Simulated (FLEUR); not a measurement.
# CeClO: parallel and opposed starts

Does CeClO prefer parallel or opposed moments?

Method: PBE with U = 6 eV on Ce f; all-electron FLAPW, Dirac cores, scalar-relativistic bands, in FLEUR MaX-R8.1.

## Step 1: The structure

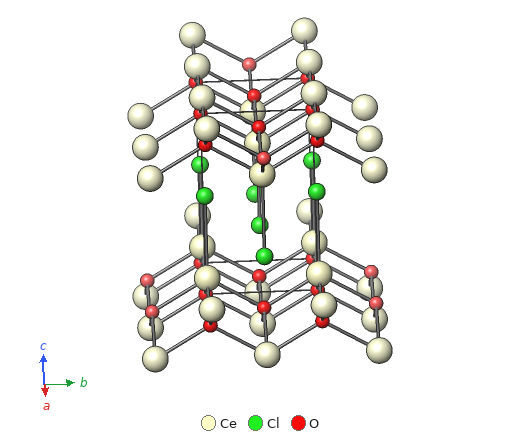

The cell as given, slightly off an axis (cerium light yellow, chlorine green, oxygen red). 2×1×1 cells are drawn. Some periodic images of atoms are drawn too.

As a file:

```cif
data_structure
_symmetry_space_group_name_H-M 'P4/nmm:1'
_symmetry_Int_Tables_number 129
_cell_length_a 4.0866
_cell_length_b 4.0866
_cell_length_c 6.8538
_cell_angle_alpha 90.000
_cell_angle_beta 90.000
_cell_angle_gamma 90.000
_cell_volume 114.46
loop_
_atom_site_label
_atom_site_type_symbol
_atom_site_symmetry_multiplicity
_atom_site_Wyckoff_symbol
_atom_site_fract_x
_atom_site_fract_y
_atom_site_fract_z
_atom_site_occupancy
Ce1 Ce 2 c 0.50000 0.00000 0.17482 1
Cl1 Cl 2 c 0.50000 0.00000 0.62990 1
O1 O 2 a 0.50000 0.50000 0.00000 1
```

## Step 2: Start 1: ferro ++

The parallel start comes first: it shows whether parallel moments hold. A Hubbard U acts on the open shell, since semilocal functionals spread its electrons too much.

The file n_mmp_mat seeds the f occupations with whole cubic orbitals by Hund's first rule, so that the U acts from the first pass. inpgen writes inp.xml from crystal.txt; cutoffs, mixing, functional, smearing and local orbitals are then set in the file. The k list default-1 (kpts.xml, not shown) is a Γ-centred 6×6×6 mesh; where the ranks do not divide the number of points, some are split in two of half the weight.

inp.xml reads:

```
<?xml version="1.0" encoding="UTF-8" standalone="no"?>
<fleurInput fleurInputVersion="0.39">
   <comment>
      CeClO
   </comment>
   <calculationSetup>
      <cutoffs Kmax="3.8" Gmax="11.4" GmaxXC="11.4" numbands="0"/>
      <scfLoop itmax="130" minDistance="0.0001" maxIterBroyd="15" imix="Anderson" alpha="0.05" precondParam="0.0" spinf="2.0" sdNocoIR="T"/>
      <coreElectrons ctail="T" frcor="F" kcrel="0" coretail_lmax="0"/>
      <xcFunctional name="pbe" relativisticCorrections="F"/>
      <magnetism jspins="2"/>
      <soc l_soc="F" theta="0.0" phi="0.0" spav="F"/>
      <expertModes spex="0" secvar="F"/>
      <geometryOptimization l_f="F" forcealpha="1.0" forcemix="BFGS" epsdisp="0.00001" epsforce="0.00001"/>
      <ldaU l_linMix="F" mixParam="0.05" spinf="1.0"/>
   </calculationSetup>
   <cell>
      <bzIntegration valenceElectrons="50.0" mode="hist" fermiSmearingEnergy="0.00110248">
         <kPointListSelection listName="default-1"/>
         <xi:include xmlns:xi="http://www.w3.org/2001/XInclude" href="kpts.xml"> </xi:include>
      </bzIntegration>
      <xi:include xmlns:xi="http://www.w3.org/2001/XInclude" href="sym.xml"> </xi:include>
      <bulkLattice scale="1.0">
         <bravaisMatrix>
            <row-1>    7.7225547807903592     0.0000000000000000     0.0000000000000000</row-1>
            <row-2>    0.0000000000000000     7.7225547807903592     0.0000000000000000</row-2>
            <row-3>    0.0000000000000000     0.0000000000000000    12.9518049127834782</row-3>
         </bravaisMatrix>
      </bulkLattice>
   </cell>
   <atomSpecies>
      <species name="Cerium (Ce1.000" element="Ce" atomicNumber="58">
         <mtSphere radius="2.79" gridPoints="923" logIncrement="0.014"/>
         <atomicCutoffs lmax="10" lnonsphr="8"/>
         <electronConfig flipSpins="F">
            <coreConfig>(1s1/2) (2s1/2) (2p1/2) (2p3/2) (3s1/2) (3p1/2) (3p3/2) (4s1/2) (3d3/2) (3d5/2) (4p1/2) (4p3/2) (4d3/2) (4d5/2)</coreConfig>
            <valenceConfig>(5s1/2) (5p1/2) (5p3/2) (6s1/2) (5d3/2) (5d5/2) (4f5/2) (4f7/2)</valenceConfig>
            <stateOccupation state="(5d3/2)" spinUp="0.2" spinDown="0.2"/>
            <stateOccupation state="(5d5/2)" spinUp="0.3" spinDown="0.3"/>
            <stateOccupation state="(4f5/2)" spinUp="0.4285714285714" spinDown="0.0"/>
            <stateOccupation state="(4f7/2)" spinUp="0.5714285714286" spinDown="0.0"/>
         </electronConfig>
         <energyParameters s="6" p="6" d="5" f="4"/>
         <ldaU l="3" U="6.0" J="0.0" l_amf="F"/>
         <lo type="SCLO" l="0" n="5" eDeriv="0"/>
         <lo type="SCLO" l="1" n="5" eDeriv="0"/>
      </species>
      <species name="Chlorine (Cl)" element="Cl" atomicNumber="17">
         <mtSphere radius="2.8" gridPoints="925" logIncrement="0.013"/>
         <atomicCutoffs lmax="10" lnonsphr="8"/>
         <electronConfig flipSpins="F">
            <coreConfig>(1s1/2) (2s1/2) (2p1/2) (2p3/2)</coreConfig>
            <valenceConfig>(3s1/2) (3p1/2) (3p3/2)</valenceConfig>
            <stateOccupation state="(3p1/2)" spinUp="0.833333" spinDown="0.833333"/>
            <stateOccupation state="(3p3/2)" spinUp="1.666667" spinDown="1.666667"/>
         </electronConfig>
         <energyParameters s="3" p="3" d="3" f="4"/>
      </species>
      <species name="Oxygen (O)" element="O" atomicNumber="8">
         <mtSphere radius="1.58" gridPoints="523" logIncrement="0.02"/>
         <atomicCutoffs lmax="6" lnonsphr="4"/>
         <electronConfig flipSpins="F">
            <coreConfig>(1s1/2)</coreConfig>
            <valenceConfig>(2s1/2) (2p1/2) (2p3/2)</valenceConfig>
            <stateOccupation state="(2p1/2)" spinUp="0.666667" spinDown="0.666667"/>
            <stateOccupation state="(2p3/2)" spinUp="1.333333" spinDown="1.333333"/>
         </electronConfig>
         <energyParameters s="2" p="2" d="3" f="4"/>
      </species>
   </atomSpecies>
   <atomGroups>
      <atomGroup species="Cerium (Ce1.000">
         <relPos label="                   1">1.000/4.000 -1.000/4.000 .1748200000</relPos>
         <relPos label="                   2">-1.000/4.000 1.000/4.000 -.1748200000</relPos>
         <force calculate="T" relaxXYZ="TTT"/>
      </atomGroup>
      <atomGroup species="Chlorine (Cl)">
         <relPos label="                   3">1.000/4.000 -1.000/4.000 -.3701000000</relPos>
         <relPos label="                   4">-1.000/4.000 1.000/4.000 .3701000000</relPos>
         <force calculate="T" relaxXYZ="TTT"/>
      </atomGroup>
      <atomGroup species="Oxygen (O)">
         <relPos label="                   5">1.000/4.000 1.000/4.000 .0000000000</relPos>
         <relPos label="                   6">-1.000/4.000 -1.000/4.000 .0000000000</relPos>
         <force calculate="T" relaxXYZ="TTT"/>
      </atomGroup>
   </atomGroups>
   <output dos="F" band="F" slice="F">
      <bandDOS minEnergy="-.5*Htr" maxEnergy="0.5*Htr" sigma="0.015" storeEVData="T"/>
      <plotting iplot="0" polar="F">
         <plot TwoD="T" vec1="  1.0  0.0  0.0" vec2="  0.0  1.0  0.0" vec3="  0.0  0.0  1.0" zero="  0.0  0.0  0.0" file="plot"/>
      </plotting>
      <moessbauerParams electricFieldGradient="F" isomerShift="F" coreHyperfine="F" valenceHyperfine="F"/>
   </output>
</fleurInput>
```

crystal.txt reads:

```
CeClO
&input film=F cartesian=F /
4.08660000000  0.00000000000  0.00000000000
0.00000000000  4.08660000000  0.00000000000
0.00000000000  0.00000000000  6.85380000000
1.8897261246
1.0 1.0 1.0

6
58 0.50000000000  0.00000000000  0.17482000000 : 1.000
58 0.00000000000  0.50000000000  0.82518000000 : 1.000
17 0.50000000000  0.00000000000  0.62990000000
17 0.00000000000  0.50000000000  0.37010000000
8 0.50000000000  0.50000000000  0.00000000000
8 0.00000000000  0.00000000000  0.00000000000

&kpt div1=6 div2=6 div3=6 gamma=T /
```

On the command line:

```
$ OMP_NUM_THREADS=1 inpgen -f crystal.txt > inpgen.log  # inp.xml is then edited as shown
$ OMP_NUM_THREADS=1 mpirun -n 2 fleur_MPI > fleur.log
```

What it wrote:

```text
Welcome to FLEUR        (www.flapw.de)
      MaX-Release 8.1          (www.max-centre.eu)

 ========== k-point set info ==========
 Selected k-point list: default-1
 k-point list type: mesh
 6 x 6 x 6
 Number of k points: 40

 ------------Calculation Setup---------------------------
 Number of MPI-tasks      :            2
 Number of PE/node        :            2
 Number of OMP-threads    :            1
 k-points in parallel     :            2
 pe's per k-point         :            1
 No of k-point loops      :           20
 Eigenvalue solver        :       lapack
 Number of basis functions:          772
 Approximate size of matrices (H+S) per k-point:         0.009 GB
 --------------------------------------------------------
 Iteration:     1   Distance:      24.48494046 me/bohr^3
 Iteration:     2   Distance:      21.82586702 me/bohr^3
 Iteration:     3   Distance:      13.96274122 me/bohr^3
 Iteration:     4   Distance:      12.73603641 me/bohr^3
 Iteration:     5   Distance:       2.50382359 me/bohr^3
 Iteration:     6   Distance:       1.10371275 me/bohr^3
 Iteration:     7   Distance:       0.38547835 me/bohr^3
 Iteration:     8   Distance:       0.17979251 me/bohr^3
 Iteration:     9   Distance:       0.11174391 me/bohr^3
 Iteration:    10   Distance:       0.04147671 me/bohr^3
 Iteration:    11   Distance:       0.02268011 me/bohr^3
 Iteration:    12   Distance:       0.00940490 me/bohr^3
 Iteration:    13   Distance:       0.00233271 me/bohr^3
 Iteration:    14   Distance:       0.00142705 me/bohr^3
 Iteration:    15   Distance:       0.00093411 me/bohr^3
 Iteration:    16   Distance:       0.00076060 me/bohr^3
 Iteration:    17   Distance:       0.00025948 me/bohr^3
 Iteration:    18   Distance:       0.00011391 me/bohr^3
 Iteration:    19   Distance:       0.00003279 me/bohr^3

 ********************************************************************
 Run finished successfully
 Stop message:
   all done
 ********************************************************************

--- out.xml (last complete iteration) ---
<iteration numberForCurrentRun="   19" overallNumber="   19">
         [... left out ...]
         <bandgap value="3.9422985498" units="eV"/>
         <sumValenceSingleParticleEnergies value="-4.8431024765" units="Htr"/>
         <FermiEnergy value="0.2531962723" units="Htr"/>
         <valenceDensity>
            <mtCharges spin="1">
               <mtCharge atomType="1" total="5.3466033" s="1.0307157" p="2.8852644" d="0.3412567" f="1.0692291"/>
               <mtCharge atomType="2" total="3.4794558" s="0.9592970" p="2.4914561" d="0.0216424" f="0.0050064"/>
               <mtCharge atomType="3" total="2.5575234" s="0.7853120" p="1.7680859" d="0.0034922" f="0.0005384"/>
            </mtCharges>
            <mtCharges spin="2">
               <mtCharge atomType="1" total="4.3493378" s="1.0295101" p="2.8804489" d="0.3308473" f="0.0883096"/>
               <mtCharge atomType="2" total="3.4803399" s="0.9590262" p="2.4942193" d="0.0204729" f="0.0047421"/>
               <mtCharge atomType="3" total="2.5680447" s="0.7861064" p="1.7780638" d="0.0032945" f="0.0004964"/>
            </mtCharges>
            <spinDependentCharge spin="1" total="26.0000000" interstitial="3.2328348" mtSpheres="22.7671652"/>
            <spinDependentCharge spin="2" total="24.0000000" interstitial="3.2045550" mtSpheres="20.7954450"/>
            <totalCharge value="50.0000000000"/>
         </valenceDensity>
         [... left out ...]
         <allElectronCharges>
            <spinDependentCharge spin="1" total="84.0000000" interstitial="3.2329719" mtSpheres="80.7670281"/>
            <spinDependentCharge spin="2" total="82.0000000" interstitial="3.2046956" mtSpheres="78.7953044"/>
            <totalCharge value="165.9999999669"/>
         </allElectronCharges>
         <magneticMomentsInMTSpheres units="muBohr">
            <globalMagMoment atomType="1" vec="0.00000   0.00000   0.99727"/>
            <localMagMoment atomType="1" vec="0.00000   0.00000   0.99727"/>
            <globalMagMoment atomType="2" vec="0.00000   0.00000  -0.00088"/>
            <localMagMoment atomType="2" vec="0.00000   0.00000  -0.00088"/>
            <globalMagMoment atomType="3" vec="0.00000   0.00000  -0.01052"/>
            <localMagMoment atomType="3" vec="0.00000   0.00000  -0.01052"/>
         </magneticMomentsInMTSpheres>
         <moessbauerParams unitsHFF="kG" unitsIS="e/bohr^3" unitsEFG="Htr/bohr^2">
         </moessbauerParams>
         <totalEnergy value="   -18804.6931856367" units="Htr">
            <sumOfEigenvalues value="   -11527.8848325060">
               <coreElectrons value="-11523.0417300295"/>
               <valenceElectrons value="-4.8431024765"/>
            </sumOfEigenvalues>
            <densityCoulombPotentialIntegral value="-30984.7546050731"/>
            <densityEffectivePotentialIntegral value="-31629.3764588468"/>
            <chargeDenXCDenIntegral value="-494.3569781807"/>
            <FockExchangeEnergyValence value="0.0000000000"/>
            <FockExchangeEnergyCore value="0.0000000000"/>
            <atomTypeDependentContributions atomType="1">
               <electronNucleiInteractionDifferentMTs value="21564.4068668835"/>
               <MadelungTerm value="-62.2959867969"/>
            </atomTypeDependentContributions>
            <atomTypeDependentContributions atomType="2">
               <electronNucleiInteractionDifferentMTs value="1102.8885637868"/>
               <MadelungTerm value="-7.0693262756"/>
            </atomTypeDependentContributions>
            <atomTypeDependentContributions atomType="3">
               <electronNucleiInteractionDifferentMTs value="176.1633957816"/>
               <MadelungTerm value="-6.8415087410"/>
            </atomTypeDependentContributions>
            <dftUCorrection value="-0.2151170050"/>
            <tkbTimesEntropy value="0.0000000000"/>
            <freeEnergy value="-18804.6931856367"/>
            <extrapolationTo0K value="-18804.6931856367"/>
         </totalEnergy>
         <ldaUDensityMatrix>
            <densityMatrixFor spin="1" atomType="1" uIndex="1" l="3" U="6.00000000" J="0.00000000">
               (+0.01448,+0.00000) (+0.00000,+0.00000) (+0.00000,+0.00000) (+0.00000,+0.00000) (+0.00149,+0.00000) (+0.00000,+0.00000) (+0.00000,+0.00000)
               (+0.00000,+0.00000) (+0.50605,+0.00000) (+0.00000,+0.00000) (+0.00000,+0.00000) (+0.00000,+0.00000) (-0.48028,+0.00000) (+0.00000,+0.00000)
               (+0.00000,+0.00000) (+0.00000,+0.00000) (+0.00699,+0.00000) (+0.00000,+0.00000) (+0.00000,+0.00000) (+0.00000,+0.00000) (+0.00149,+0.00000)
               (+0.00000,+0.00000) (+0.00000,+0.00000) (+0.00000,+0.00000) (+0.01419,+0.00000) (+0.00000,+0.00000) (+0.00000,+0.00000) (+0.00000,+0.00000)
               (+0.00149,+0.00000) (+0.00000,+0.00000) (+0.00000,+0.00000) (+0.00000,+0.00000) (+0.00699,+0.00000) (+0.00000,+0.00000) (+0.00000,+0.00000)
               (+0.00000,+0.00000) (-0.48028,+0.00000) (+0.00000,+0.00000) (+0.00000,+0.00000) (+0.00000,+0.00000) (+0.50605,+0.00000) (+0.00000,+0.00000)
               (+0.00000,+0.00000) (+0.00000,+0.00000) (+0.00149,+0.00000) (+0.00000,+0.00000) (+0.00000,+0.00000) (+0.00000,+0.00000) (+0.01448,+0.00000)
            </densityMatrixFor>
            <densityMatrixFor spin="2" atomType="1" uIndex="1" l="3" U="6.00000000" J="0.00000000">
               (+0.01340,+0.00000) (+0.00000,+0.00000) (+0.00000,+0.00000) (+0.00000,+0.00000) (+0.00110,+0.00000) (+0.00000,+0.00000) (+0.00000,+0.00000)
               (+0.00000,+0.00000) (+0.01712,+0.00000) (+0.00000,+0.00000) (+0.00000,+0.00000) (+0.00000,+0.00000) (+0.00806,+0.00000) (+0.00000,+0.00000)
               (+0.00000,+0.00000) (+0.00000,+0.00000) (+0.00673,+0.00000) (+0.00000,+0.00000) (+0.00000,+0.00000) (+0.00000,+0.00000) (+0.00110,+0.00000)
               (+0.00000,+0.00000) (+0.00000,+0.00000) (+0.00000,+0.00000) (+0.01379,+0.00000) (+0.00000,+0.00000) (+0.00000,+0.00000) (+0.00000,+0.00000)
               (+0.00110,+0.00000) (+0.00000,+0.00000) (+0.00000,+0.00000) (+0.00000,+0.00000) (+0.00673,+0.00000) (+0.00000,+0.00000) (+0.00000,+0.00000)
               (+0.00000,+0.00000) (+0.00806,+0.00000) (+0.00000,+0.00000) (+0.00000,+0.00000) (+0.00000,+0.00000) (+0.01712,+0.00000) (+0.00000,+0.00000)
               (+0.00000,+0.00000) (+0.00000,+0.00000) (+0.00110,+0.00000) (+0.00000,+0.00000) (+0.00000,+0.00000) (+0.00000,+0.00000) (+0.01340,+0.00000)
            </densityMatrixFor>
         </ldaUDensityMatrix>
         <ldaUDensityMatrixConvergence>
            <distance spin="1" distance="0.000000"/>
            <distance spin="2" distance="0.000000"/>
         </ldaUDensityMatrixConvergence>
         <densityConvergence units="me/bohr^3">
            <chargeDensity spin="1" distance="0.0000236718"/>
            <chargeDensity spin="2" distance="0.0000193898"/>
            <overallChargeDensity distance="0.0000282346"/>
            <spinDensity distance="0.0000327940"/>
         </densityConvergence>
      </iteration>
```

It took 3.1 min on 2 MPI ranks of Arm Neoverse V1, shared host; peak memory 0.23 GiB; 6.3 min of CPU time.

Spin moment in the muffin-tin sphere by atom:

| atom | spin moment in the muffin-tin sphere (μB) |
| --- | --- |
| Ce1 | 0.997 |
| Ce2 | 0.997 |
| Cl3 | -0.001 |
| Cl4 | -0.001 |
| O5 | -0.011 |
| O6 | -0.011 |

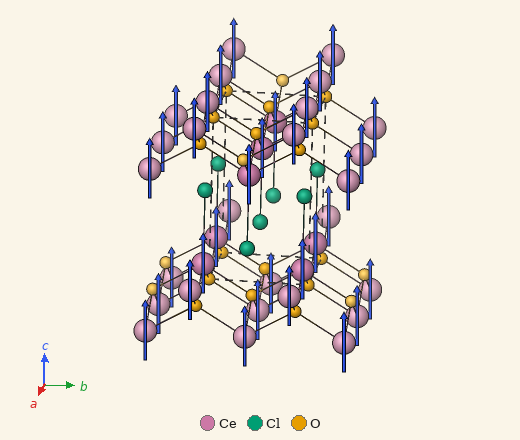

Spin moment in the muffin-tin sphere as arrows, the longest 0.997 μB. Up and down stand for the sign. Arrows give size and sign along the axis of quantisation, drawn up and down the page. 2×1×1 cells are drawn. Some periodic images of atoms are drawn too.

Read from the output:

| Item | Value |
| --- | --- |
| free energy | -511701.7695 eV |
| program's band gap on this mesh (in a metal only a level spacing) | 3.942 eV |
| magnetization | 2 μB |
| final state | ferromagnetic |

After 19 cycles the largest moment stands at 0.997 μB.

(Part 1 of 3 ends here.)

[Logs and program files are shortened in this print: banners, set-up blocks, solver, clock and traceback lines can be left out without a mark of their own.]

[Logs are printed without paths, hosts, clocks, repeated set-up lines and the standing remarks that a program may print on its own settings, such as how far it seeks lower states.]

[Hosts, paths, dates, database ids (printed as entryN), source tags and the programs' standing remarks are cut or masked in the printed files.]

[Where a cell is said to come from a database of computed structures, the database is the Materials Project.]
